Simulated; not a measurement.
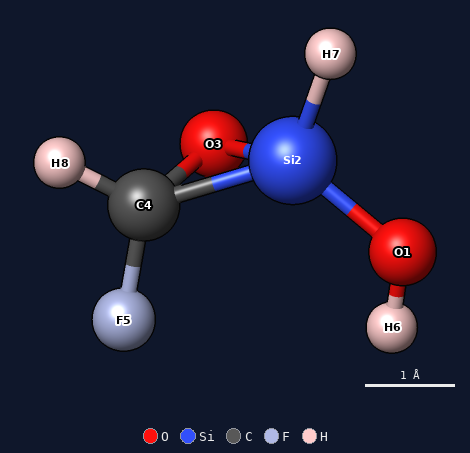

Figure 1. The input geometry (ball-and-stick view, seen at a tilt; atoms are numbered from 1 in the order of the input). Bond lengths as drawn: C–F 1.37 Å, C–H 1.09 Å, C–O 1.44 Å, C–Si 1.81 Å, H–O 0.96 Å, H–Si 1.47 Å and O–Si 1.62 to 1.66 Å.

CH3FO2Si: molecular dynamics (part 1 of 2)

The run: molecular dynamics of CH3FO2Si. Method and program: RKS BLYP/6-31G*.

The geometry comes from this level: PBE0-D4/def2-TZVP. Figures and captions count atoms from 1; the log counts them from 0 in places.

The program's output:
```
Functional definition: BLYP
  name "BLYP"
  cite "Becke, Phys. Rev. A 38, 3098 (1988) doi:10.1103/PhysRevA.38.3098"
  cite "Lee, Yang & Parr, Phys. Rev. B 37, 785 (1988) doi:10.1103/PhysRevB.37.785"
  parameter beta = 0.0042
  parameter a = 0.04918
  parameter b = 0.132
  parameter c = 0.2533
  parameter d = 0.349
  exchange = b88_x(beta = beta)
  correlation = lyp_c(a = a, b = b, c = c, d = d)
899 factors; their error is unknown
mean field evaluation 1: about -15762.6023 eV, gradient 7.5e1 eV
mean field evaluation 2: about -15722.2011 eV, gradient 1.6e2 eV
mean field evaluation 4: about -15772.2107 eV, gradient 1.5e1 eV
mean field evaluation 8: about -15772.5910 eV, gradient 6.2e-2 eV
mean field evaluation 16: about -15772.5168 eV, gradient 7.2e-5 eV
mean field -15772.51677912 eV, -579.6293006369 hartree, gradient 7.2e-5 eV, S^2 0.000000; 0 other end points of the search recorded, 0 dependent functions left out
the calculation of the forces begins
reference -15772.51705483 eV, -579.6293107688 hartree; 24, 24 occupied and 61, 61 virtual orbitals, 899 factors
md step     0: t =     0.00 fs  T =   300.0 K  F+E_penalty+E_count = -15772.51677912 eV  E_kin = 0.232668 eV  conserved = -15772.28411112 eV  (27 SCF iters)
these checks for a lower state are left out or cut short: starts, cluster_reference, orbital_swaps, neighbouring_geometries, increment
899 factors; their error is unknown
mean field -15772.48455616 eV, -579.6281164648 hartree, gradient 1.3e-5 eV, S^2 0.000000; 0 other end points of the search recorded, 0 dependent functions left out
the calculation of the forces begins
reference -15772.48483239 eV, -579.6281266161 hartree; 24, 24 occupied and 61, 61 virtual orbitals, 899 factors
md step     1: t =     2.00 fs  T =   258.6 K  F+E_penalty+E_count = -15772.48455616 eV  E_kin = 0.200585 eV  conserved = -15772.28397104 eV  (31 SCF iters)
[... from here on the SCF iterations and repeated set-up lines of each step are left out, up to the last step ...]
md step     2: t =     4.00 fs  T =   208.8 K  F+E_penalty+E_count = -15772.44024925 eV  E_kin = 0.161914 eV  conserved = -15772.27833502 eV  (31 SCF iters)
md step     3: t =     6.00 fs  T =   220.3 K  F+E_penalty+E_count = -15772.45334741 eV  E_kin = 0.170867 eV  conserved = -15772.28248064 eV  (30 SCF iters)
md step     4: t =     8.00 fs  T =   256.6 K  F+E_penalty+E_count = -15772.48198419 eV  E_kin = 0.198982 eV  conserved = -15772.28300265 eV  (30 SCF iters)
md step     5: t =    10.00 fs  T =   272.5 K  F+E_penalty+E_count = -15772.49629729 eV  E_kin = 0.211306 eV  conserved = -15772.28499099 eV  (31 SCF iters)
md step     6: t =    12.00 fs  T =   267.0 K  F+E_penalty+E_count = -15772.48658471 eV  E_kin = 0.207051 eV  conserved = -15772.27953396 eV  (32 SCF iters)
md step     7: t =    14.00 fs  T =   282.9 K  F+E_penalty+E_count = -15772.50699036 eV  E_kin = 0.219437 eV  conserved = -15772.28755379 eV  (31 SCF iters)
md step     8: t =    16.00 fs  T =   244.8 K  F+E_penalty+E_count = -15772.47135483 eV  E_kin = 0.189856 eV  conserved = -15772.28149874 eV  (31 SCF iters)
md step     9: t =    18.00 fs  T =   192.0 K  F+E_penalty+E_count = -15772.43144742 eV  E_kin = 0.148883 eV  conserved = -15772.28256404 eV  (31 SCF iters)
md step    10: t =    20.00 fs  T =   155.5 K  F+E_penalty+E_count = -15772.39924474 eV  E_kin = 0.120613 eV  conserved = -15772.27863184 eV  (32 SCF iters)
md step    11: t =    22.00 fs  T =   166.3 K  F+E_penalty+E_count = -15772.41332030 eV  E_kin = 0.128941 eV  conserved = -15772.28437943 eV  (32 SCF iters)
md step    12: t =    24.00 fs  T =   163.1 K  F+E_penalty+E_count = -15772.40771748 eV  E_kin = 0.126471 eV  conserved = -15772.28124651 eV  (32 SCF iters)
md step    13: t =    26.00 fs  T =   166.9 K  F+E_penalty+E_count = -15772.41077347 eV  E_kin = 0.129403 eV  conserved = -15772.28137082 eV  (32 SCF iters)
md step    14: t =    28.00 fs  T =   195.1 K  F+E_penalty+E_count = -15772.43370379 eV  E_kin = 0.151311 eV  conserved = -15772.28239238 eV  (31 SCF iters)
md step    15: t =    30.00 fs  T =   216.6 K  F+E_penalty+E_count = -15772.45356582 eV  E_kin = 0.167980 eV  conserved = -15772.28558610 eV  (32 SCF iters)
md step    16: t =    32.00 fs  T =   196.6 K  F+E_penalty+E_count = -15772.43310098 eV  E_kin = 0.152513 eV  conserved = -15772.28058813 eV  (32 SCF iters)
md step    17: t =    34.00 fs  T =   194.7 K  F+E_penalty+E_count = -15772.43324254 eV  E_kin = 0.150975 eV  conserved = -15772.28226754 eV  (29 SCF iters)
md step    18: t =    36.00 fs  T =   210.3 K  F+E_penalty+E_count = -15772.44562293 eV  E_kin = 0.163079 eV  conserved = -15772.28254439 eV  (31 SCF iters)
md step    19: t =    38.00 fs  T =   222.5 K  F+E_penalty+E_count = -15772.45603077 eV  E_kin = 0.172530 eV  conserved = -15772.28350092 eV  (31 SCF iters)
md step    20: t =    40.00 fs  T =   228.3 K  F+E_penalty+E_count = -15772.45757764 eV  E_kin = 0.177034 eV  conserved = -15772.28054405 eV  (31 SCF iters)
md step    21: t =    42.00 fs  T =   266.8 K  F+E_penalty+E_count = -15772.48974594 eV  E_kin = 0.206947 eV  conserved = -15772.28279849 eV  (32 SCF iters)
md step    22: t =    44.00 fs  T =   302.9 K  F+E_penalty+E_count = -15772.52131250 eV  E_kin = 0.234927 eV  conserved = -15772.28638533 eV  (31 SCF iters)
md step    23: t =    46.00 fs  T =   280.3 K  F+E_penalty+E_count = -15772.50019731 eV  E_kin = 0.217362 eV  conserved = -15772.28283570 eV  (31 SCF iters)
md step    24: t =    48.00 fs  T =   240.7 K  F+E_penalty+E_count = -15772.46913786 eV  E_kin = 0.186687 eV  conserved = -15772.28245041 eV  (31 SCF iters)
md step    25: t =    50.00 fs  T =   208.5 K  F+E_penalty+E_count = -15772.44441704 eV  E_kin = 0.161722 eV  conserved = -15772.28269529 eV  (31 SCF iters)
md step    26: t =    52.00 fs  T =   166.7 K  F+E_penalty+E_count = -15772.41333945 eV  E_kin = 0.129300 eV  conserved = -15772.28403917 eV  (31 SCF iters)
md step    27: t =    54.00 fs  T =   113.4 K  F+E_penalty+E_count = -15772.36653872 eV  E_kin = 0.087927 eV  conserved = -15772.27861167 eV  (32 SCF iters)
md step    28: t =    56.00 fs  T =   112.1 K  F+E_penalty+E_count = -15772.36939444 eV  E_kin = 0.086934 eV  conserved = -15772.28246007 eV  (30 SCF iters)
md step    29: t =    58.00 fs  T =   132.9 K  F+E_penalty+E_count = -15772.38499112 eV  E_kin = 0.103073 eV  conserved = -15772.28191842 eV  (32 SCF iters)
these checks for a lower state are left out or cut short: starts, cluster_reference, orbital_swaps, neighbouring_geometries, increment
899 factors; their error is unknown
mean field -15772.39829141 eV, -579.6249462939 hartree, gradient 1.4e-5 eV, S^2 0.000000; 0 other end points of the search recorded, 0 dependent functions left out
the calculation of the forces begins
reference -15772.39856645 eV, -579.6249564011 hartree; 24, 24 occupied and 61, 61 virtual orbitals, 899 factors
899 factors; their error is unknown
mean field evaluation 256: about -15772.4735 eV, gradient 1.8e-1 eV
mean field -15772.39829141 eV, -579.6249462939 hartree, gradient 1.7e-5 eV, S^2 0.000000; 1 other end points of the search recorded, 0 dependent functions left out
the calculation of the forces begins
reference -15772.39856645 eV, -579.6249564011 hartree; 24, 24 occupied and 61, 61 virtual orbitals, 899 factors
md step    30: t =    60.00 fs  T =   147.2 K  F+E_penalty+E_count = -15772.39829141 eV  E_kin = 0.114137 eV  conserved = -15772.28415467 eV  (29 SCF iters)
```

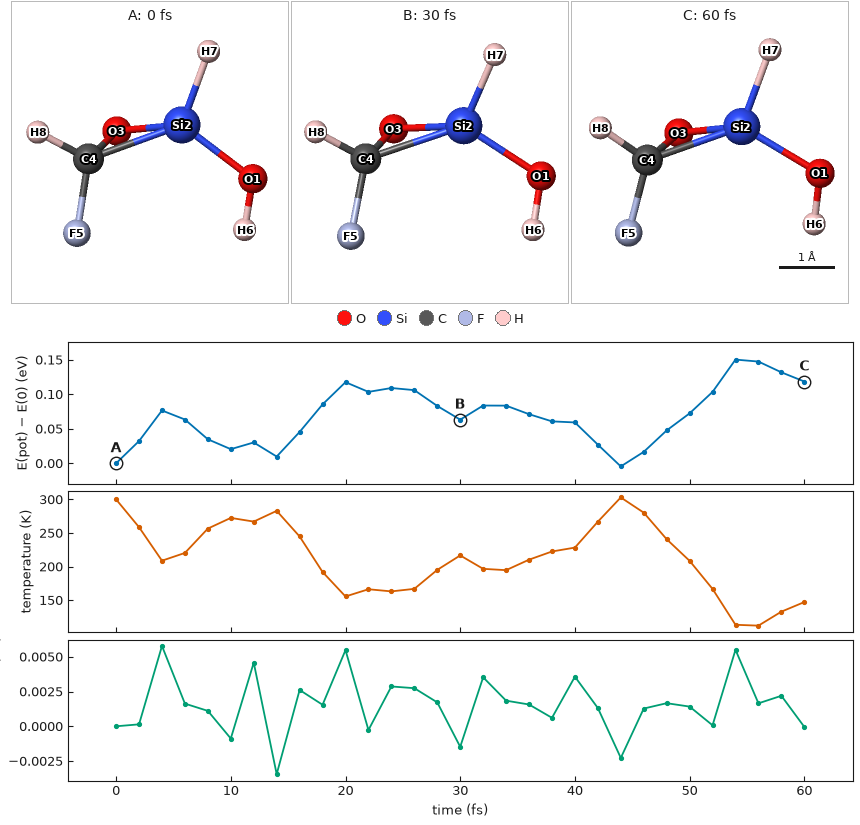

Figure 2. Frames of the molecular dynamics (ball-and-stick, seen on its broad side) above the curves, on which the letters mark them. The trajectory kept here has 31 frames over 60 fs. The temperature starts at 300 K, ranges from 112 to 303 K and averages 203 K over the second half. The potential energy ends 0.118 eV above its first value. The conserved quantity stays within 0.0092 eV. After an unweighted best fit of the last frame on the first, the root-mean-square displacement is 0.13 Å, and F5 has moved furthest (0.21 Å).

```
Total energy: -15772.39856645 eV, -579.6249564011 hartree
Atom 0 at    -0.281076     1.464939     1.338850 Å, force    -0.629917    -0.155308    -0.117750 eV/Å
Atom 1 at     0.543198     0.395972     0.370908 Å, force     1.070002     0.801036     0.883113 eV/Å
Atom 2 at     0.242628    -1.239578     0.420533 Å, force     0.282671    -0.159690    -1.105013 eV/Å
Atom 3 at    -0.067527    -0.635476    -1.016375 Å, force    -0.456756    -0.746927     1.089673 eV/Å
Atom 4 at    -1.413328    -0.881269    -1.214440 Å, force     0.249000     0.461958    -0.518459 eV/Å
Atom 5 at    -1.240419     1.251257     1.429924 Å, force     0.215899     0.173066     0.024410 eV/Å
Atom 6 at     1.981881     0.833840     0.617131 Å, force    -0.534902    -0.114848    -0.392374 eV/Å
Atom 7 at     0.547776    -1.060215    -1.825687 Å, force    -0.195996    -0.259287     0.136400 eV/Å
Dipole moment:    -0.021899     0.243925    -0.164699 e Å
```

Trajectory as extended XYZ (Å, eV, eV/Å), 31 frames, from step=0 to step=30:
```
8
Properties=species:S:1:pos:R:3:forces:R:3 step=0 time_fs=0.0 energy=-15772.51678 temperature=300.0
O    -0.3790    1.3838    1.2309    0.1887   0.9655   0.7581
Si    0.5748    0.3918    0.3736    0.8326   0.6383  -0.3418
O     0.2866   -1.2436    0.3719    0.1635  -1.5083   0.8472
C    -0.0585   -0.7052   -0.9190    0.3074   0.1361  -0.7383
F    -1.4091   -0.7510   -1.1376   -1.0528   0.0110  -0.2588
H    -1.3266    1.2303    1.2001   -0.8550  -0.1453  -0.0498
H     1.9581    0.8465    0.5647    0.2119   0.0955   0.0807
H     0.4458   -1.2098   -1.7406    0.2036  -0.1926  -0.2973
8
Properties=species:S:1:pos:R:3:forces:R:3 step=1 time_fs=2.0 energy=-15772.48456 temperature=258.6
O    -0.3740    1.3885    1.2380   -0.9181   0.8230   0.7690
Si    0.5690    0.3917    0.3723    1.5868   0.9850  -0.3053
O     0.2981   -1.2373    0.3733   -0.0961  -1.9008   0.8343
C    -0.0729   -0.7162   -0.9157    0.9379   0.4306  -0.7711
F    -1.4066   -0.7523   -1.1468   -1.5122  -0.1090  -0.2154
H    -1.3494    1.2518    1.2129    0.3556   0.0015  -0.0548
H     2.0095    0.7989    0.5898   -0.5484   0.0008  -0.0286
H     0.4427   -1.2003   -1.7446    0.1946  -0.2311  -0.2281
8
Properties=species:S:1:pos:R:3:forces:R:3 step=2 time_fs=4.0 energy=-15772.44025 temperature=208.8
O    -0.3712    1.3951    1.2470   -1.1907   0.6980   0.6946
Si    0.5654    0.3931    0.3706    1.8418   1.0937  -0.2147
O     0.3093   -1.2356    0.3768   -0.3394  -2.0277   0.6737
C    -0.0843   -0.7258   -0.9149    1.5775   0.4571  -0.9323
F    -1.4072   -0.7539   -1.1565   -1.7503  -0.2019  -0.1669
H    -1.3585    1.2734    1.2235    0.7848   0.0265  -0.0702
H     2.0398    0.7512    0.6137   -0.9093   0.0433  -0.1045
H     0.4471   -1.1996   -1.7574   -0.0144  -0.0890   0.1202
8
Properties=species:S:1:pos:R:3:forces:R:3 step=3 time_fs=6.0 energy=-15772.45335 temperature=220.3
O    -0.3713    1.4035    1.2577   -0.0003   0.6010   0.5212
Si    0.5643    0.3959    0.3687    1.5196   0.9623  -0.0867
O     0.3196   -1.2388    0.3818   -0.5434  -1.8644   0.3916
C    -0.0905   -0.7339   -0.9171    1.8344   0.4556  -0.8183
F    -1.4114   -0.7558   -1.1665   -1.6797  -0.2502  -0.0985
H    -1.3376    1.2961    1.2315   -0.2168  -0.0839  -0.0935
H     2.0354    0.7052    0.6337   -0.7736   0.1960  -0.1163
H     0.4509   -1.2023   -1.7655   -0.1402  -0.0164   0.3004
8
Properties=species:S:1:pos:R:3:forces:R:3 step=4 time_fs=8.0 energy=-15772.48198 temperature=256.6
O    -0.3714    1.4132    1.2696    0.8842   0.4313   0.3082
Si    0.5653    0.4001    0.3666    0.6663   0.5953   0.0057
O     0.3287   -1.2465    0.3878   -0.6882  -1.4614   0.0401
C    -0.0909   -0.7406   -0.9219    1.5603   0.5318  -0.3081
F    -1.4190   -0.7583   -1.1767   -1.3065  -0.2511  -0.0040
H    -1.3250    1.3155    1.2359   -0.9044  -0.1458  -0.1196
H     2.0013    0.6667    0.6492   -0.1629   0.4108  -0.0437
H     0.4493   -1.2057   -1.7622   -0.0487  -0.1108   0.1215
8
Properties=species:S:1:pos:R:3:forces:R:3 step=5 time_fs=10.0 energy=-15772.49630 temperature=272.5
O    -0.3694    1.4240    1.2823   -0.1024   0.1347   0.0575
Si    0.5672    0.4051    0.3645   -0.4036   0.1033   0.0475
O     0.3361   -1.2577    0.3939   -0.7691  -0.9125  -0.3163
C    -0.0863   -0.7456   -0.9277    0.9585   0.5925   0.3178
F    -1.4292   -0.7613   -1.1869   -0.7236  -0.2179   0.1094
H    -1.3470    1.3293    1.2357    0.2610  -0.0473  -0.0928
H     1.9609    0.6440    0.6630    0.6470   0.6050   0.0807
H     0.4459   -1.2133   -1.7542    0.1322  -0.2578  -0.2039
8
Properties=species:S:1:pos:R:3:forces:R:3 step=6 time_fs=12.0 energy=-15772.48659 temperature=267.0
O    -0.3676    1.4352    1.2951   -0.5575  -0.1188  -0.2079
Si    0.5686    0.4102    0.3625   -0.9151  -0.2653   0.2081
O     0.3417   -1.2712    0.3993   -0.7978  -0.3070  -0.6178
C    -0.0786   -0.7487   -0.9325    0.4249   0.4059   0.5564
F    -1.4409   -0.7647   -1.1969   -0.0593  -0.1672   0.2301
H    -1.3590    1.3413    1.2320    0.8517   0.0051  -0.0501
H     1.9454    0.6444    0.6799    0.9342   0.6503   0.1038
H     0.4475   -1.2307   -1.7540    0.1188  -0.2030  -0.2225
8
Properties=species:S:1:pos:R:3:forces:R:3 step=7 time_fs=14.0 energy=-15772.50699 temperature=282.9
O    -0.3671    1.4460    1.3074    0.3775  -0.2809  -0.4097
Si    0.5687    0.4149    0.3608   -0.5092  -0.3928   0.5746
O     0.3453   -1.2853    0.4031   -0.7847   0.2800  -0.8326
C    -0.0695   -0.7504   -0.9355    0.0791  -0.0182   0.3730
F    -1.4527   -0.7685   -1.2064    0.5628  -0.1103   0.3461
H    -1.3384    1.3536    1.2263   -0.0063  -0.0441  -0.0671
H     1.9656    0.6697    0.7008    0.3704   0.4955  -0.0713
H     0.4537   -1.2559   -1.7623   -0.0895   0.0708   0.0871
8
Properties=species:S:1:pos:R:3:forces:R:3 step=8 time_fs=16.0 energy=-15772.47135 temperature=244.8
O    -0.3657    1.4562    1.3187    1.2859  -0.4088  -0.5397
Si    0.5681    0.4192    0.3598    0.1582  -0.3990   0.9399
O     0.3471   -1.2988    0.4050   -0.7340   0.7844  -0.9562
C    -0.0602   -0.7522   -0.9373   -0.2715  -0.3516   0.2416
F    -1.4634   -0.7725   -1.2152    1.0579  -0.0558   0.4455
H    -1.3181    1.3641    1.2181   -0.8911  -0.0922  -0.1105
H     2.0000    0.7140    0.7189   -0.4023   0.2450  -0.2984
H     0.4565   -1.2785   -1.7673   -0.2032   0.2780   0.2779
8
Properties=species:S:1:pos:R:3:forces:R:3 step=9 time_fs=18.0 energy=-15772.43145 temperature=192.0
O    -0.3613    1.4654    1.3287    0.3160  -0.6167  -0.7678
Si    0.5677    0.4228    0.3602    0.4912  -0.4235   1.1033
O     0.3470   -1.3104    0.4045   -0.6530   1.1605  -0.9930
C    -0.0518   -0.7552   -0.9383   -0.7093  -0.3701   0.4300
F    -1.4719   -0.7766   -1.2231    1.3917  -0.0120   0.5219
H    -1.3318    1.3711    1.2056    0.0678   0.0070   0.0186
H     2.0190    0.7676    0.7257   -0.8188   0.0183  -0.4263
H     0.4514   -1.2903   -1.7616   -0.0856   0.2364   0.1133
8
Properties=species:S:1:pos:R:3:forces:R:3 step=10 time_fs=20.0 energy=-15772.39925 temperature=155.5
O    -0.3561    1.4731    1.3368   -0.4818  -0.7711  -0.9577
Si    0.5680    0.4259    0.3620    0.3717  -0.4883   1.0529
O     0.3454   -1.3192    0.4017   -0.5574   1.3919  -0.9452
C    -0.0456   -0.7594   -0.9380   -1.1206  -0.1485   0.7726
F    -1.4776   -0.7808   -1.2300    1.5784   0.0136   0.5789
H    -1.3430    1.3783    1.1939    0.8201   0.0849   0.1566
H     2.0066    0.8220    0.7161   -0.7556  -0.1217  -0.4223
H     0.4431   -1.2932   -1.7516    0.1453   0.0391  -0.2360
```

Timing: the run behind this (8 atoms in its input) took 42 s (wall time) on 2 threads of Arm Neoverse V1. The command was `dft run in.yaml --threads 2 --pin off --events-out ev --progress --plain --max-ram 4352MiB`. The host was shared with other jobs. The program was a development build.
